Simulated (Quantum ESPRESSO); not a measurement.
# Angle-resolved view of the (001) face of LiPb (slab Li2Pb3), part 2 of 6

How far below the vacuum do the levels of the (001) face of LiPb (slab Li2Pb3) lie, and where along the normal do they sit?

Quantum ESPRESSO 7.5; DFT, PBEsol, plane waves, ultrasoft GBRV pseudopotentials, scalar-relativistic (the session's first sound run).

So far: Starting point; Relaxing the atoms.

### 3. Self-consistent run

The self-consistent run comes first.

scf.in

```
&control
  calculation = 'scf'
  prefix = 'pes'
  outdir = './tmp'
  pseudo_dir = './pp'
  tprnfor = .true.
/
&system
  ibrav = 0
  nat = 5
  ntyp = 2
  ecutwfc = 40.0
  ecutrho = 200.0
  occupations = 'smearing'
  nbnd = 33
  smearing = 'fd'
  degauss = 0.00367
/
&electrons
  conv_thr = 3e-08
  mixing_beta = 0.3
  electron_maxstep = 120
  mixing_mode = 'local-TF'
/
ATOMIC_SPECIES
Pb 207.2000 pb_pbesol_v1.uspp.F.UPF
Li 6.9400 li_pbesol_v1.4.uspp.F.UPF
CELL_PARAMETERS angstrom
 3.541842850 0.000000000 0.000000000
 0.000000000 3.541842850 0.000000000
 0.000000000 0.000000000 21.083687330
ATOMIC_POSITIONS crystal
Pb 1.000000000 1.000000000 0.658668790
Li 0.500000000 0.500000000 0.575603860
Pb 1.000000000 1.000000000 0.500000000
Li 0.500000000 0.500000000 0.424396140
Pb 1.000000000 1.000000000 0.341331210
K_POINTS automatic
10 10 1 0 0 0
```

On the command line:

```
$ OMP_NUM_THREADS=1 mpirun -n 4 pw.x -nk 4 -in scf.in > scf.out
```

Output:

```text
[banner, memory and clock lines left out]
Program PWSCF v.7.5 starts

          URL

     Message from routine setup:
     using ibrav=0 with symmetry is DISCOURAGED, use correct ibrav instead

     G-vector sticks info

     bravais-lattice index     =            0
     lattice parameter (alat)  =       6.6931  a.u.
     unit-cell volume          =    1784.8501 (a.u.)^3
     number of atoms/cell      =            5
     number of atomic types    =            2
     number of electrons       =        48.00
     number of Kohn-Sham states=           33
     kinetic-energy cutoff     =      40.0000  Ry
     charge density cutoff     =     200.0000  Ry
     scf convergence threshold =      3.0E-08
     mixing beta               =       0.3000
     number of iterations used =            8  local-TF  mixing
     Exchange-correlation= SLA  PW   PSX  PSC
                           (   1   4  10   8   0   0   0)

     celldm(1)=   6.693113  celldm(2)=   0.000000  celldm(3)=   0.000000
     celldm(4)=   0.000000  celldm(5)=   0.000000  celldm(6)=   0.000000

     crystal axes: (cart. coord. in units of alat)
               a(1) = (   1.000000   0.000000   0.000000 )
               a(2) = (   0.000000   1.000000   0.000000 )
               a(3) = (   0.000000   0.000000   5.952745 )

     reciprocal axes: (cart. coord. in units 2 pi/alat)
               b(1) = (  1.000000  0.000000  0.000000 )
               b(2) = (  0.000000  1.000000  0.000000 )
               b(3) = (  0.000000  0.000000  0.167990 )

     PseudoPot. # 1 for Pb read from file:
     ./pp/pb_pbesol_v1.uspp.F.UPF
     Pseudo is Ultrasoft + core correction, Zval = 14.0
     Generated by new atomic code, or converted to UPF format
     Using radial grid of  899 points,  6 beta functions with:
                l(1) =   0
                l(2) =   0
                l(3) =   1
                l(4) =   1
                l(5) =   2
                l(6) =   2
     Q(r) pseudized with  6 coefficients,  rinner =    1.000   1.000   1.000
                                                       1.000   1.000

     PseudoPot. # 2 for Li read from file:
     ./pp/li_pbesol_v1.4.uspp.F.UPF
     Pseudo is Ultrasoft, Zval =  3.0
     Generated by new atomic code, or converted to UPF format
     Using radial grid of  751 points,  5 beta functions with:
                l(1) =   0
                l(2) =   0
                l(3) =   0
                l(4) =   1
                l(5) =   1
     Q(r) pseudized with 10 coefficients,  rinner =    1.150   1.150   1.150

     atomic species   valence    mass     pseudopotential
     Pb               14.00   207.20000     Pb( 1.00)
     Li                3.00     6.94000     Li( 1.00)

     16 Sym. Ops., with inversion, found

   Cartesian axes

     site n.     atom                  positions (alat units)
         1        Pb     tau(   1) = (   1.0000000   1.0000000   3.9208873  )
         2        Li     tau(   2) = (   0.5000000   0.5000000   3.4264230  )
         3        Pb     tau(   3) = (   1.0000000   1.0000000   2.9763725  )
         4        Li     tau(   4) = (   0.5000000   0.5000000   2.5263220  )
         5        Pb     tau(   5) = (   1.0000000   1.0000000   2.0318577  )

     number of k points=    21  Fermi-Dirac smearing, width (Ry)=  0.0037
                       cart. coord. in units 2pi/alat
        k(    1) = (   0.0000000   0.0000000   0.0000000), wk =   0.0200000
        k(    2) = (   0.0000000   0.1000000   0.0000000), wk =   0.0800000
        k(    3) = (   0.0000000   0.2000000   0.0000000), wk =   0.0800000
        k(    4) = (   0.0000000   0.3000000   0.0000000), wk =   0.0800000
        k(    5) = (   0.0000000   0.4000000   0.0000000), wk =   0.0800000
        k(    6) = (   0.0000000  -0.5000000   0.0000000), wk =   0.0400000
        k(    7) = (   0.1000000   0.1000000   0.0000000), wk =   0.0800000
        k(    8) = (   0.1000000   0.2000000   0.0000000), wk =   0.1600000
        k(    9) = (   0.1000000   0.3000000   0.0000000), wk =   0.1600000
        k(   10) = (   0.1000000   0.4000000   0.0000000), wk =   0.1600000
        k(   11) = (   0.1000000  -0.5000000   0.0000000), wk =   0.0800000
        k(   12) = (   0.2000000   0.2000000   0.0000000), wk =   0.0800000
        k(   13) = (   0.2000000   0.3000000   0.0000000), wk =   0.1600000
        k(   14) = (   0.2000000   0.4000000   0.0000000), wk =   0.1600000
        k(   15) = (   0.2000000  -0.5000000   0.0000000), wk =   0.0800000
        k(   16) = (   0.3000000   0.3000000   0.0000000), wk =   0.0800000
        k(   17) = (   0.3000000   0.4000000   0.0000000), wk =   0.1600000
        k(   18) = (   0.3000000  -0.5000000   0.0000000), wk =   0.0800000
        k(   19) = (   0.4000000   0.4000000   0.0000000), wk =   0.0800000
        k(   20) = (   0.4000000  -0.5000000   0.0000000), wk =   0.0800000
        k(   21) = (  -0.5000000  -0.5000000   0.0000000), wk =   0.0200000

     Dense  grid:    85143 G-vectors     FFT dimensions: (  32,  32, 180)

     Smooth grid:    61025 G-vectors     FFT dimensions: (  27,  27, 162)

     Check: negative core charge=   -0.000007

     Initial potential from superposition of free atoms

     starting charge      47.0920, renormalised to      48.0000

     negative rho (up, down):  4.962E-02 0.000E+00
     Starting wfcs are   37 randomized atomic wfcs

     per-process dynamical memory:    82.7 Mb

     Self-consistent Calculation

     iteration #  1     ecut=    40.00 Ry     beta= 0.30
     Davidson diagonalization with overlap
     ethr =  1.00E-02,  avg # of iterations =  3.8

     negative rho (up, down):  4.615E-02 0.000E+00

     total energy              =    -520.72605979 Ry
     estimated scf accuracy    <       3.43997146 Ry

     iteration #  2     ecut=    40.00 Ry     beta= 0.30
     Davidson diagonalization with overlap
     ethr =  7.17E-03,  avg # of iterations =  1.0

     negative rho (up, down):  4.077E-02 0.000E+00

     total energy              =    -520.17490810 Ry
     estimated scf accuracy    <       2.30549644 Ry

     iteration #  3     ecut=    40.00 Ry     beta= 0.30
     Davidson diagonalization with overlap
     ethr =  4.80E-03,  avg # of iterations =  2.2

     negative rho (up, down):  4.403E-02 0.000E+00

     total energy              =    -520.43907302 Ry
     estimated scf accuracy    <       0.04819968 Ry

     iteration #  4     ecut=    40.00 Ry     beta= 0.30
     Davidson diagonalization with overlap
     ethr =  1.00E-04,  avg # of iterations =  8.0

     negative rho (up, down):  5.190E-02 0.000E+00

[...]
negative rho (up, down):  4.498E-02 0.000E+00

     total energy              =    -520.42863824 Ry
     estimated scf accuracy    <       0.01365197 Ry

     iteration #  7     ecut=    40.00 Ry     beta= 0.30
     Davidson diagonalization with overlap
     ethr =  2.84E-05,  avg # of iterations =  5.9

     negative rho (up, down):  5.042E-02 0.000E+00

     total energy              =    -520.42800605 Ry
     estimated scf accuracy    <       0.00447810 Ry

     iteration #  8     ecut=    40.00 Ry     beta= 0.30
     Davidson diagonalization with overlap
     ethr =  9.33E-06,  avg # of iterations =  6.4

     negative rho (up, down):  6.319E-02 0.000E+00

     total energy              =    -520.42769606 Ry
     estimated scf accuracy    <       0.00356104 Ry

     iteration #  9     ecut=    40.00 Ry     beta= 0.30
     Davidson diagonalization with overlap
     ethr =  7.42E-06,  avg # of iterations =  7.3

     negative rho (up, down):  5.498E-02 0.000E+00

     total energy              =    -520.42805054 Ry
     estimated scf accuracy    <       0.00060777 Ry

     iteration # 10     ecut=    40.00 Ry     beta= 0.30
     Davidson diagonalization with overlap
     ethr =  1.27E-06,  avg # of iterations =  5.4

     negative rho (up, down):  5.046E-02 0.000E+00

     total energy              =    -520.42807891 Ry
     estimated scf accuracy    <       0.00026971 Ry

     iteration # 11     ecut=    40.00 Ry     beta= 0.30
     Davidson diagonalization with overlap
     ethr =  5.62E-07,  avg # of iterations =  4.9

     negative rho (up, down):  5.076E-02 0.000E+00

     total energy              =    -520.42812366 Ry
     estimated scf accuracy    <       0.00002107 Ry

     iteration # 12     ecut=    40.00 Ry     beta= 0.30
     Davidson diagonalization with overlap
     ethr =  4.39E-08,  avg # of iterations = 13.4

     negative rho (up, down):  5.128E-02 0.000E+00

     total energy              =    -520.42815658 Ry
     estimated scf accuracy    <       0.00001575 Ry

     iteration # 13     ecut=    40.00 Ry     beta= 0.30
     Davidson diagonalization with overlap
     ethr =  3.28E-08,  avg # of iterations =  2.0

     negative rho (up, down):  5.127E-02 0.000E+00

     total energy              =    -520.42815953 Ry
     estimated scf accuracy    <       0.00000038 Ry

     iteration # 14     ecut=    40.00 Ry     beta= 0.30
     Davidson diagonalization with overlap
     ethr =  7.97E-10,  avg # of iterations = 17.8

     negative rho (up, down):  5.122E-02 0.000E+00

     total energy              =    -520.42816180 Ry
     estimated scf accuracy    <       0.00000030 Ry

     iteration # 15     ecut=    40.00 Ry     beta= 0.30
     Davidson diagonalization with overlap
     ethr =  6.25E-10,  avg # of iterations =  2.4

     negative rho (up, down):  5.124E-02 0.000E+00

     End of self-consistent calculation

          k = 0.0000 0.0000 0.0000 (  7641 PWs)   bands (ev):

   -43.9729 -43.9706 -15.0711 -15.0255 -15.0217 -15.0018 -14.9777 -14.8862
   -14.8862 -14.8624 -14.8624 -14.8066 -14.7805 -14.7778 -14.7704 -14.7701
   -14.7701  -8.6299  -7.7893  -7.0704  -1.2066   0.8950   3.2310   4.1835
     4.1835   5.1747   5.5138   5.5138   5.8993   6.4984   6.5479   6.5479
     7.6258

          k = 0.0000 0.1000 0.0000 (  7651 PWs)   bands (ev):

   -43.9728 -43.9705 -15.0663 -15.0088 -15.0084 -14.9866 -14.9688 -14.8951
   -14.8853 -14.8703 -14.8617 -14.7976 -14.7877 -14.7846 -14.7776 -14.7775
   -14.7694  -8.5329  -7.6908  -6.9686  -1.1141   1.0029   3.1262   3.3506
     4.3027   4.3200   5.0219   5.3599   5.6393   6.0420   6.6637   6.6732
     7.9681

          k = 0.0000 0.2000 0.0000 (  7629 PWs)   bands (ev):

   -43.9725 -43.9702 -15.0593 -14.9928 -14.9618 -14.9504 -14.9273 -14.9175
   -14.8908 -14.8830 -14.8599 -14.8064 -14.8021 -14.7971 -14.7958 -14.7685
   -14.7675  -8.2510  -7.4047  -6.6703  -0.8550   1.2322   1.4388   2.4340
     3.0801   3.7101   4.7185   5.6563   6.0022   6.3839   6.9723   7.0282
     7.6141

          k = 0.0000 0.3000 0.0000 (  7640 PWs)   bands (ev):

   -43.9720 -43.9698 -15.0536 -14.9860 -14.9473 -14.9249 -14.9171 -14.8923
   -14.8801 -14.8616 -14.8576 -14.8297 -14.8237 -14.8210 -14.8181 -14.7652
   -14.7209  -7.8254  -6.9733  -6.2121  -0.4909  -0.2881   0.7481   1.2341
     1.8561   4.2600   5.3382   6.2023   6.3717   6.5543   7.0741   7.3391
     7.5402

          k = 0.0000 0.4000 0.0000 (  7620 PWs)   bands (ev):

[...]
8.0504

          k = 0.0000-0.5000 0.0000 (  7586 PWs)   bands (ev):

[...]
8.2877

          k = 0.1000 0.1000 0.0000 (  7635 PWs)   bands (ev):

[...]
8.6088

          k = 0.1000 0.2000 0.0000 (  7636 PWs)   bands (ev):

[...]
7.8396

          k = 0.1000 0.3000 0.0000 (  7622 PWs)   bands (ev):

[...]
7.5555

          k = 0.1000 0.4000 0.0000 (  7618 PWs)   bands (ev):

[...]
7.7929

          k = 0.1000-0.5000 0.0000 (  7616 PWs)   bands (ev):

[...]
8.0594

          k = 0.2000 0.2000 0.0000 (  7617 PWs)   bands (ev):

[...]
7.7388

          k = 0.2000 0.3000 0.0000 (  7615 PWs)   bands (ev):

[...]
7.8363

          k = 0.2000 0.4000 0.0000 (  7619 PWs)   bands (ev):

[...]
7.8522

          k = 0.2000-0.5000 0.0000 (  7590 PWs)   bands (ev):

[...]
7.6539

          k = 0.3000 0.3000 0.0000 (  7600 PWs)   bands (ev):

[...]
7.3175

          k = 0.3000 0.4000 0.0000 (  7608 PWs)   bands (ev):

[...]
7.2639

          k = 0.3000-0.5000 0.0000 (  7638 PWs)   bands (ev):

[...]
6.7804

          k = 0.4000 0.4000 0.0000 (  7658 PWs)   bands (ev):

[...]
6.5424

          k = 0.4000-0.5000 0.0000 (  7662 PWs)   bands (ev):

   -43.9705 -43.9683 -14.9721 -14.9644 -14.9624 -14.9458 -14.9364 -14.9314
   -14.9291 -14.9279 -14.8573 -14.8394 -14.8314 -14.6904 -14.6887 -14.6673
   -14.6496  -5.7754  -4.9981  -4.1908  -0.9490  -0.2629   0.2573   0.9293
     1.0671   1.7215   1.9108   4.1518   4.5166   5.3313   5.6511   5.9441
     6.3361

          k =-0.5000-0.5000 0.0000 (  7692 PWs)   bands (ev):

   -43.9704 -43.9682 -14.9713 -14.9713 -14.9594 -14.9552 -14.9401 -14.9380
   -14.9354 -14.9354 -14.8514 -14.8385 -14.8385 -14.6714 -14.6711 -14.6517
   -14.6409  -5.5211  -4.7712  -3.9659  -0.8047  -0.8047   0.4483   0.4483
     1.3848   1.3848   1.9818   4.1722   4.4259   5.1192   5.1769   5.8550
     5.8550

     the Fermi energy is     1.7681 ev

!    total energy              =    -520.42816190 Ry
     estimated scf accuracy    <       0.00000002 Ry
     smearing contrib. (-TS)   =      -0.00131856 Ry
     internal energy E=F+TS    =    -520.42684335 Ry

     The total energy is F=E-TS. E is the sum of the following terms:
     one-electron contribution =   -1497.28336634 Ry
     hartree contribution      =     764.56762855 Ry
     xc contribution           =    -195.73144116 Ry
     ewald contribution        =     408.02033561 Ry

     convergence has been achieved in  15 iterations

     negative rho (up, down):  5.124E-02 0.000E+00

     Forces acting on atoms (cartesian axes, Ry/au):

     atom    1 type  1   force =     0.00000000    0.00000000    0.00077297
     atom    2 type  2   force =     0.00000000    0.00000000   -0.00076633
     atom    3 type  1   force =     0.00000000    0.00000000    0.00000000
     atom    4 type  2   force =     0.00000000    0.00000000    0.00076633
     atom    5 type  1   force =     0.00000000    0.00000000   -0.00077297

     Total force =     0.001539     Total SCF correction =     0.000528
     SCF correction compared to forces is large: reduce conv_thr to get better values

     XML data file, charge density, pseudopotentials, collected wavefunctions

                                        0.00s GPU  (     649 calls)
```

Elapsed: 40 s, on 4 MPI ranks of Intel Xeon Platinum 8488C (Sapphire Rapids), shared host; 2.6 min of CPU time.

Numbers from this step:

| Item | Value |
| --- | --- |
| free energy | -7080.7859 eV |
| Fermi energy | 1.768 eV |

### 4. Planar potential and vacuum level

pp.x writes the bare plus Hartree potential and average.x takes its planar mean, whose flat part in the vacuum is the vacuum level.

pp.in

```
&inputpp
  prefix = 'pes'
  outdir = './tmp'
  filplot = 'v.dat'
  plot_num = 11
/
```

average.in

```
1
v.dat
1.0
400
3
3.779
```

On the command line:

```
$ OMP_NUM_THREADS=1 pp.x -in pp.in > pp.out
$ OMP_NUM_THREADS=1 average.x < average.in > average.out
```

Output:

```text
[banner, memory and clock lines left out]
Program POST-PROC v.7.5 starts

          URL

     ./tmp/pes.save/

     IMPORTANT: XC functional enforced from input :
     Exchange-correlation= PBESOL
                           (   1   4  10   8   0   0   0)
     Any further DFT definition will be discarded
     Please, verify this is what you really want

     G-vector sticks info

     Check: negative core charge=   -0.000007

     negative rho (up, down):  5.124E-02 0.000E+00

     Calling punch_plot, plot_num =  11
     Writing data to file  v.dat
     Message from routine chdens:
     namelist plot not found or invalid, exiting
```

Run time: 3.3 s. Hardware: 1 MPI rank.

Numbers from this step:

```
work function, upper face : 4.023 eV
work function, lower face : 4.023 eV
```

From the Fermi level. The planar mean, electrostatic potential by z:

```
z (Å)  planar mean, electrostatic potential (eV)
    0                                       4.02
    1                                       4.02
    2                                       4.02
    3                                       4.02
    4                                       4.01
    5                                       3.85
    6                                       1.95
    7                                      -11.8
    8                                      -3.43
    9                                      -1.03
   10                                      -7.67
   11                                      -8.99
   12                                      -1.07
   13                                      -2.41
   14                                      -12.4
   15                                       1.43
   16                                       3.81
   17                                       4.00
   18                                       4.02
   19                                       4.02
   20                                       4.02
   21                                       4.02
```

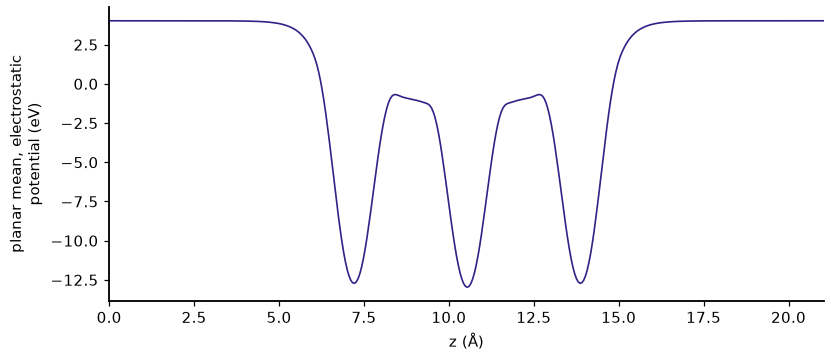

Planar mean, electrostatic potential against z.

(Part 2 of 6 ends here.)

[Logs are printed without paths, hosts, clocks, repeated set-up lines and the standing remarks that a program may print on its own settings, such as how far it seeks lower states.]

[Hosts, paths, dates, database ids (printed as entryN), source tags and the programs' standing remarks are cut or masked in the printed files.]

[Maps of the electrostatic potential energy from the unnamed code leave out the sawtooth potential of an applied field or a dipole correction, so their vacuum need not be flat; work functions include it.]
